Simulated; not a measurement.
# Polarisability and absorbance of two-dimensional SiSe2 (model structure)

Wanted: the polarisability per area and the absorbance of a SiSe2 (model structure) sheet. The structure is a model built here, which may or may not match a known phase.

Program: an electronic-structure code. Level of theory: DFT, PBE, plane-wave PAW, default files, scalar-relativistic, independent-particle optical response without local fields. Results are calculated unless marked as measured.

**1. Starting point**

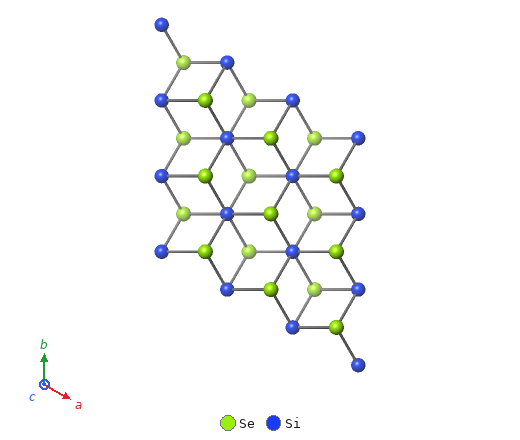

Start, viewed from above; selenium green, silicon blue. 3×3×1 cells are drawn. Some periodic images of atoms are drawn too.

The cell holds 3 atoms: 2 Se and 1 Si. Cell: a = 3.558 Å, b = 3.558 Å, c = 29.505 Å, α = 90.0°, β = 90.0°, γ = 120.0°. All Sn replaced by Si in a single layer of SnSe2. Vacuum lies along c. The height across the vacuum is the one that the program set for its solve, not the one typed.

**2. Relaxation**

The structure was built or cut out here, so it is relaxed before any spectrum is computed.

This step: DFT, PBE, plane-wave PAW, default files, scalar-relativistic, relaxation.

input.yaml

```yaml
crystal:
  lattice:
    - [3.55760369, 0.0, 0.0]
    - [-1.77880185, 3.08097517, 0.0]
    - [0.0, 0.0, 19.055728]
  atoms:
    - { symbol: Se, position: [0.33333333, 0.66666667, 0.42515242] }
    - { symbol: Se, position: [0.66666667, 0.33333333, 0.57484758] }
    - { symbol: Si, position: [0.0, 0.0, 0.5] }
  periodic: [true, true, false]
kpoints:
  mp_grid: { grid: [9, 9, 1] }
scf:
  occupations: { method: fermi_dirac, width: 0.05 }
hamiltonian:
  xc: pbe
  pseudopotentials: { kind: paw }
output:
  forces: true
  stress: true
relax:
  f_tol: 0.02
  max_steps: 50
  cell: {}
```

Command:

```bash
> dft run input.yaml --threads 4 --pin off --max-ram 8192MiB --backend cpu --events-out ev --progress --plain --runs-dir out
```

Numbers of over 12 decimals in the logs are rounded to 6 here.

The log of the run:

```text
Warning: crystal.periodic: the lattice vector that does not repeat stood 0.000° off the slab's normal, 19.056 Å along it as the deck builds it. The run solves the slab on a vector along the normal, 29.505 Å long, with every atom where it was (on the deck's vector they left 16.20 Å outside them, and the widest stretch free of ions among them is 1.43 Å). A fractional position that the run reports is one of the run's ce [...]
crystal.periodic: the lattice vector that does not repeat stood 0.000° off the slab's normal, 19.056 Å along it as the deck builds it. The run solves the slab on a vector along the normal, 29.505 Å long, with every atom where it was (on the deck's vector they left 16.20 Å outside them, and the widest stretch free of ions among them is 1.43 Å). A fractional position that the run reports is one of the run's cell, which [...]
Engine: dft, aarch64-unknown-linux-gnu
Pseudopotentials: kind: paw
Pseudopotential: Se, paw, valence charge 16, recommended cutoff 420 eV (normal), Se.paw
Pseudopotential: Si, paw, valence charge 4, recommended cutoff 420 eV (normal), Si.paw
Functional definition: PBE
  parameter kappa = 0.804
  parameter beta = 0.066725
  exchange = pbe_x(kappa = kappa, mu = beta*pi^2/3)
  correlation = pbe_c(beta = beta)
Crystal: 3 atoms, lattice volume = 323.402 Å³
Basis set: ecut = 420 eV, 6273 PW (Γ), exchange–correlation on 48×48×400 points (8 copies of the dense FFT grid, shifted against one another)
Bands: 22, of which v1, the nominal top of the filled ones, is band 18 counted from 1 (17 counted from 0)
Symmetry: 12 space group operations
Space group: P-3m1 (ITA 164), of the structure as read, at distance tolerance 6.9e-5 Å
k-points: 12 of 81
Non-local potential: Se, projectors of the file, l = 0: 2, l = 1: 2, l = 2: 3, l = 3: 1
Non-local potential: Si, projectors of the file, l = 0: 2, l = 1: 2, l = 2: 2
PAW form: soft (Blöchl's): semilocal exchange-correlation on the pseudo side does not see the compensation charge
PAW one-centre angular grid: Se, 590 points (default); XC on 64 Gauss nodes
PAW one-centre angular grid: Si, 110 points (default); XC on 64 Gauss nodes
Initial density: superposition of atomic densities (neutral atoms: chi_scale 0, normalization atom), corrected by the library's trained network
Initial wavefunctions: pseudopotential atomic-orbital guess
Functional: x = pbe(κ = 0.804, μ = 0.219515), c = pbe(β = 0.066725)
SCF iter   1: F=—  HF=-11574.949524 eV  |F-HF|=—  |Δ(HF+E_count)|=         —  Δρ=8.79e-4  dr2=4.99e-3  ethr=1.77e-3  ⟨swp⟩=13.2  Hψ=1897  notcnv=0
preconditioner: auto → none  [insulator: Δε(μ)=0.644 eV  Ē_g=9.866 eV  σ=0.050 eV  W_gap=1.00  n_scr=16 (ndim 8)  ℏωp=8.3 eV  f_vac=0.773  D(μ)=0.01/eV (n_scr^D=0)  ε∞_Penn≈1.7]
SCF iter   2: F=—  HF=-11574.947722 eV  |F-HF|=—  |Δ(HF+E_count)|=   1.80e-3  Δρ=5.47e-4  dr2=2.25e-3  ethr=1.39e-5  ⟨swp⟩=4.0  Hψ=666  notcnv=0
SCF iter   3: F=—  HF=-11574.947711 eV  |F-HF|=—  |Δ(HF+E_count)|=   1.08e-5  Δρ=2.84e-4  dr2=3.41e-4  ethr=6.25e-6  ⟨swp⟩=2.8  Hψ=405  notcnv=0
SCF iter   4: F=—  HF=-11574.948063 eV  |F-HF|=—  |Δ(HF+E_count)|=   3.52e-4  Δρ=1.16e-4  dr2=3.20e-5  ethr=9.48e-7  ⟨swp⟩=2.7  Hψ=400  notcnv=0
SCF iter   5: F=—  HF=-11574.948102 eV  |F-HF|=—  |Δ(HF+E_count)|=   3.86e-5  Δρ=3.26e-5  dr2=2.12e-6  ethr=8.90e-8  ⟨swp⟩=3.4  Hψ=422  notcnv=0
SCF iter   6: F=—  HF=-11574.948109 eV  |F-HF|=—  |Δ(HF+E_count)|=   7.17e-6  Δρ=4.49e-6  dr2=1.37e-7  ethr=5.90e-9  ⟨swp⟩=3.1  Hψ=464  notcnv=0
SCF iter   7: F=-11574.948109 eV  HF=-11574.948109 eV  |F-HF|=2.68e-9  |Δ(HF+E_count)|=   9.09e-8  Δρ=1.21e-6  dr2=9.24e-9  ethr=2.78e-10  ⟨swp⟩=6.6  Hψ=1158  notcnv=0
SCF 1 converged in 7 iterations: F = -11574.948109 eV  dr2 = 9.24e-9
  greatest PAW one-centre occupation: 1.000 electrons in one spin orbital (limit 2), on the Se atom at site 1 (counted from 0), in its partial waves of l = 2
relax step   1: F+E_penalty+E_count = -11574.94810898 eV  Δ(F+E_penalty+E_count) = +0.000e0 eV  max|allowed force component| = 1.332e-3 eV/Å  Δτ_max = 0.0000 Å  P = -1.505 N/m  Ω = 323.402 Å³  fix = [c, alpha, beta]  reactions: c -0.000 N/m  (7 SCF iters, dr2 threshold 1.00e-7 eV, accepted)
Crystal: 3 atoms, lattice volume = 313.419 Å³
Basis set: ecut = 420 eV, 6129 PW (Γ), exchange–correlation on 48×48×400 points (8 copies of the dense FFT grid, shifted against one another)
Initial density: handed on by an earlier stage of this run
Initial wavefunctions: those handed on with the density
iter 1 solved again at ethr=1.41e-5 eV; its pass at ethr=3.10e-3 eV (dr2=5.09e-3 eV) is discarded
SCF iter   1: F=—  HF=-11574.958085 eV  |F-HF|=—  |Δ(HF+E_count)|=         —  Δρ=1.05e-3  dr2=5.73e-3  ethr=1.41e-5  ⟨swp⟩=3.0  Hψ=2014  notcnv=0
preconditioner: auto → none  [insulator: Δε(μ)=0.502 eV  Ē_g=9.938 eV  σ=0.050 eV  W_gap=0.99  n_scr=16 (ndim 8)  ℏωp=8.4 eV  f_vac=0.769  D(μ)=0.04/eV (n_scr^D=0)  ε∞_Penn≈1.7]
SCF iter   2: F=—  HF=-11574.956537 eV  |F-HF|=—  |Δ(HF+E_count)|=   1.55e-3  Δρ=5.42e-4  dr2=1.98e-3  ethr=1.41e-5  ⟨swp⟩=3.0  Hψ=477  notcnv=0
SCF iter   3: F=—  HF=-11574.956264 eV  |F-HF|=—  |Δ(HF+E_count)|=   2.74e-4  Δρ=2.72e-4  dr2=7.66e-4  ethr=5.51e-6  ⟨swp⟩=2.9  Hψ=435  notcnv=0
SCF iter   4: F=—  HF=-11574.956093 eV  |F-HF|=—  |Δ(HF+E_count)|=   1.71e-4  Δρ=8.08e-5  dr2=1.13e-5  ethr=2.13e-6  ⟨swp⟩=2.9  Hψ=394  notcnv=0
SCF iter   5: F=—  HF=-11574.956084 eV  |F-HF|=—  |Δ(HF+E_count)|=   8.49e-6  Δρ=2.28e-5  dr2=1.48e-6  ethr=3.14e-8  ⟨swp⟩=3.4  Hψ=470  notcnv=0
SCF iter   6: F=-11574.956084 eV  HF=-11574.956084 eV  |F-HF|=6.49e-10  |Δ(HF+E_count)|=   1.61e-7  Δρ=2.82e-6  dr2=1.92e-8  ethr=8.33e-10  ⟨swp⟩=7.1  Hψ=1263  notcnv=0
SCF 2 converged in 6 iterations: F = -11574.956084 eV  dr2 = 1.92e-8
relax step   2: F+E_penalty+E_count = -11574.95608428 eV  Δ(F+E_penalty+E_count) = -7.975e-3 eV  max|allowed force component| = 2.915e-1 eV/Å  Δτ_max = 0.0340 Å  P = -0.106 N/m  Ω = 313.419 Å³  energy of the carried Pulay correction = +1.528e-4 eV  fix = [c, alpha, beta]  reactions: c -0.000 N/m  (6 SCF iters, dr2 threshold 3.00e-7 eV, accepted)
Crystal: 3 atoms, lattice volume = 308.122 Å³
Basis set: ecut = 420 eV, 5997 PW (Γ), exchange–correlation on 48×48×400 points (8 copies of the dense FFT grid, shifted against one another)
iter 1 solved again at ethr=2.46e-5 eV; its pass at ethr=3.10e-3 eV (dr2=8.86e-3 eV) is discarded
SCF iter   1: F=—  HF=-11574.933833 eV  |F-HF|=—  |Δ(HF+E_count)|=         —  Δρ=1.76e-3  dr2=1.07e-2  ethr=2.46e-5  ⟨swp⟩=2.2  Hψ=1961  notcnv=0
preconditioner: auto → none  [insulator: Δε(μ)=0.633 eV  Ē_g=10.230 eV  σ=0.050 eV  W_gap=1.00  n_scr=16 (ndim 8)  ℏωp=8.5 eV  f_vac=0.773  D(μ)=0.01/eV (n_scr^D=0)  ε∞_Penn≈1.7]
SCF iter   2: F=—  HF=-11574.931838 eV  |F-HF|=—  |Δ(HF+E_count)|=   1.99e-3  Δρ=7.48e-4  dr2=3.60e-3  ethr=2.46e-5  ⟨swp⟩=2.8  Hψ=427  notcnv=0
SCF iter   3: F=—  HF=-11574.931384 eV  |F-HF|=—  |Δ(HF+E_count)|=   4.55e-4  Δρ=4.87e-4  dr2=1.49e-3  ethr=1.00e-5  ⟨swp⟩=3.0  Hψ=473  notcnv=0
SCF iter   4: F=—  HF=-11574.931122 eV  |F-HF|=—  |Δ(HF+E_count)|=   2.62e-4  Δρ=1.09e-4  dr2=2.03e-5  ethr=4.15e-6  ⟨swp⟩=2.8  Hψ=409  notcnv=0
SCF iter   5: F=—  HF=-11574.931066 eV  |F-HF|=—  |Δ(HF+E_count)|=   5.58e-5  Δρ=2.57e-5  dr2=4.09e-6  ethr=5.65e-8  ⟨swp⟩=3.6  Hψ=475  notcnv=0
SCF iter   6: F=-11574.931065 eV  HF=-11574.931065 eV  |F-HF|=9.52e-9  |Δ(HF+E_count)|=   7.95e-7  Δρ=4.11e-6  dr2=4.71e-8  ethr=8.33e-10  ⟨swp⟩=5.6  Hψ=1491  notcnv=0
SCF 3 converged in 6 iterations: F = -11574.931065 eV  dr2 = 4.71e-8
relax step   3: F+E_penalty+E_count = -11574.93106536 eV  Δ(F+E_penalty+E_count) = +2.502e-2 eV  max|allowed force component| = 5.798e-1 eV/Å  Δτ_max = 0.0579 Å  P = +1.925 N/m  Ω = 308.122 Å³  energy of the carried Pulay correction = +2.359e-4 eV  fix = [c, alpha, beta]  (6 SCF iters, dr2 threshold 3.00e-7 eV, rejected (line search))
[...]
relax step   4: F+E_penalty+E_count = -11574.96282834 eV  Δ(F+E_penalty+E_count) = -6.744e-3 eV  max|allowed force component| = 8.426e-3 eV/Å  Δτ_max = 0.0234 Å  P = -0.070 N/m  Ω = 314.794 Å³  energy of the carried Pulay correction = +1.315e-4 eV  fix = [c, alpha, beta]  reactions: c -0.000 N/m  (9 SCF iters, accepted)
[...]
relax step   5: F+E_penalty+E_count = -11574.96286051 eV  Δ(F+E_penalty+E_count) = -3.217e-5 eV  max|allowed force component| = 3.989e-4 eV/Å  Δτ_max = 0.0003 Å  P = +0.000 N/m  Ω = 314.460 Å³  energy of the carried Pulay correction = +1.366e-4 eV  fix = [c, alpha, beta]  reactions: c +0.000 N/m  (5 SCF iters, dr2 threshold 7.43e-9 eV, accepted)
Initial wavefunctions: pseudopotential atomic-orbital guess (no wavefunctions were taken with the density)
iter 1 solved again at ethr=5.03e-7 eV; its pass at ethr=3.10e-3 eV (dr2=1.81e-4 eV) is discarded
SCF iter   1: F=—  HF=-11574.962764 eV  |F-HF|=—  |Δ(HF+E_count)|=         —  Δρ=6.23e-6  dr2=2.91e-8  ethr=5.03e-7  ⟨swp⟩=5.2  Hψ=2823  notcnv=0
eigensolver tolerance schedule: the retry pair's looser diagonalisation over-reported the residual by 6210.57 of it (diagonalisation noise at an unbounded share of the residual, at the tolerance the schedule requests for it); recorded, not acted on — ethr = c·dr2/N_el stays at c = 1.0e-1
SCF iter   2: F=—  HF=-11574.962733 eV  |F-HF|=—  |Δ(HF+E_count)|=   3.13e-5  Δρ=3.60e-6  dr2=4.59e-8  ethr=8.09e-11  ⟨swp⟩=5.1  Hψ=871  notcnv=0
SCF iter   3: F=—  HF=-11574.962733 eV  |F-HF|=—  |Δ(HF+E_count)|=   1.97e-8  Δρ=2.36e-6  dr2=4.23e-8  ethr=8.09e-11  ⟨swp⟩=3.8  Hψ=541  notcnv=0
SCF iter   4: F=—  HF=-11574.962733 eV  |F-HF|=—  |Δ(HF+E_count)|=   5.48e-9  Δρ=9.38e-7  dr2=6.43e-10  ethr=8.09e-11  ⟨swp⟩=2.2  Hψ=339  notcnv=0
SCF iter   5: F=—  HF=-11574.962733 eV  |F-HF|=—  |Δ(HF+E_count)|=   2.06e-9  Δρ=1.05e-7  dr2=4.71e-11  ethr=1.79e-12  ⟨swp⟩=3.5  Hψ=564  notcnv=0
SCF iter   6: F=-11574.962733 eV  HF=-11574.962733 eV  |F-HF|=1.82e-12  |Δ(HF+E_count)|=  2.91e-11  Δρ=4.03e-8  dr2=8.11e-12  ethr=1.00e-12  ⟨swp⟩=8.8  Hψ=1440  notcnv=0
SCF 6 converged in 6 iterations: F = -11574.962733 eV  dr2 = 8.11e-12
relax step   6: F+E_penalty+E_count = -11574.96273313 eV  Δ(F+E_penalty+E_count) = +1.274e-4 eV  max|allowed force component| = 4.139e-4 eV/Å  Δτ_max = 0.0000 Å  P = -0.001 N/m  Ω = 314.460 Å³  fix = [c, alpha, beta]  reactions: c -0.000 N/m  stress off target by 6.28e-4 N/m on what of the cell is left free  SCF on the basis re-selected at this cell (its energy is not comparable with the rows above)  (6 SCF iters)
basis re-selected at this cell: Δ(F+E_penalty+E_count) = +1.274e-4 eV, ΔP = -0.001 N/m vs the last step (what re-selecting the basis moved, of the pressure what is left beyond the Pulay correction that the steps carried, after the strain that the cell walked since its last selection, with what the two solves' SCF thresholds leave and, on support functions, any second-order correction that the steps lacked; it is no m [...]
SCF converged after 6 iterations
Free energy (F): -11574.962733 eV
Harris-Foulkes:  -11574.962733 eV  (|F-HF|=1.82e-12)
Internal energy: -11574.962374 eV  (E = F + TS)
E sigma→0 (E₀):  -11574.962553 eV
Entropy (-TS):   -0.000359 eV (-0.120 meV/atom)
Fermi energy:    -5.377149 eV
--- Per-component energies (eV) ---
  E_band       = -1233.957851
  E_kinetic    = 279.850175
  E_local      = -67888.017734  (includes V_loc(G=0)·N_el)
  E_nonlocal   = -1167.903406
  E_hartree    = 33675.295340
  E_xc         = -264.391071
  E_vxc        = -244.259486  (∫ρ·V_xc dr)
  E_paw        = -4334.909446  (= ΣΔE_a)
  E_vpaw       = 435.783373  (= ΣTr[D̂ρ^β])
  E_aug_tail   = -0.001204  (compensation charges beyond the density's cutoff)
  E_ewald      = 28125.114972
  E_smearing   = -0.000359  (= −TS)
  E_closure    = -0.000000  (closes the sum)
  Σ components = -11574.962733   (vs F -11574.962733, Δ=0.00e0)
--- Forces (eV/Å), atoms counted from 1 ---
  atom   1  Se    -0.00000000     0.00000000    -0.00041391
  atom   2  Se     0.00000000    -0.00000000     0.00041391
  atom   3  Si     0.00000000     0.00000000     0.00000000
  max |Σ_I F_I| component: 4.63e-18 eV/Å
--- 2D stress c σ (N/m, compression-positive) ---
       -0.000628       0.000000      -0.000000
        0.000000      -0.000628       0.000000
       -0.000000       0.000000      -0.000000
  P = ½ c Tr σ = -0.0006 N/m
--- Relaxed structure (5 steps of the walk, 4 accepted, 1 SCFs on fresh bases) ---
  F+E_penalty+E_count = -11574.96273313 eV   max|allowed force component| = 4.139e-4 eV/Å   (the final SCF, on the basis selected at the relaxed cell)
  cell:  # Å, volume = 314.4604 Å³
    - [3.508077, 2.846564065868593e-9, 0]
    - [-1.754039, 3.038084, 0]
    - [0, 0, 29.505101]
  atoms:
    - { symbol: Se, position: [0.333333, 0.666667, 0.274234] }
    - { symbol: Se, position: [0.666667, 0.333333, 0.371611] }
    - { symbol: Si, position: [0, 0, 0.322923] }
```

Elapsed: 6.1 s, on 4 threads of Arm Neoverse V2, shared host; peak memory 0.59 GiB; 22 s of CPU time.

With the open boundary the program solves in a cell lengthened to 29.5 Å along the normal; volumes below are of that cell.

Relaxation path:

```tsv
step	energy less that of the first step (eV)	largest force component (eV/Å)	volume (Å³)
1	0.0000	0.0013	323.40
2	-0.0080	0.2915	313.42
3	0.0170	0.5798	308.12
4	-0.0147	0.0084	314.79
5	-0.0148	0.0004	314.46
6*	-0.0146	0.0004	314.46
```

Relaxation steps marked * repeat the geometry before them on a plane-wave basis chosen anew for their cell, so energy and pressure can jump there. Relaxation step 3 was tried and not accepted.

The run keeps the 12 symmetry operations that it works with, so distortions that break them were not tested.

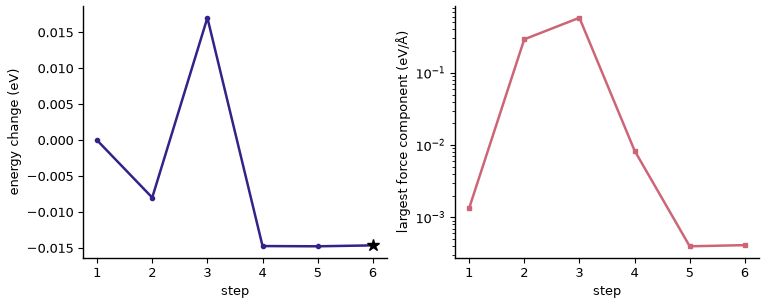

Energy and largest force along the relaxation. Stars mark steps on a basis chosen anew.

```tsv
cell as run	before	after	change
a (Å)	3.558	3.508	-1.4 %
b (Å)	3.558	3.508	-1.4 %
```

The atoms that moved most (Å, along periodic axes as changes of fractional coordinates times the final cell, across vacuum about the mean position):

```tsv
atom	dx	dy	dz	length
Se2	0.000	0.000	0.010	0.010
Se1	0.000	0.000	-0.010	0.010
```

Final coordinates:

```cif
data_structure
_symmetry_space_group_name_H-M 'P 1'
_symmetry_Int_Tables_number 1
_cell_length_a 3.5081
_cell_length_b 3.5081
_cell_length_c 29.5051
_cell_angle_alpha 90.000
_cell_angle_beta 90.000
_cell_angle_gamma 120.000
_cell_volume 314.46
loop_
_atom_site_label
_atom_site_type_symbol
_atom_site_fract_x
_atom_site_fract_y
_atom_site_fract_z
_atom_site_occupancy
Se1 Se 0.33333 0.66667 0.27423 1
Se2 Se 0.66667 0.33333 0.37161 1
Si3 Si 0.00000 0.00000 0.32292 1
```

The relaxation ends with a largest force component of 4.1e-4 eV/Å.

(Part 1 of 2 ends here.)

[Logs are printed without paths, hosts, clocks, repeated set-up lines and the standing remarks that a program may print on its own settings, such as how far it seeks lower states.]

[Hosts, paths, dates, database ids (printed as entryN), source tags and the programs' standing remarks are cut or masked in the printed files.]
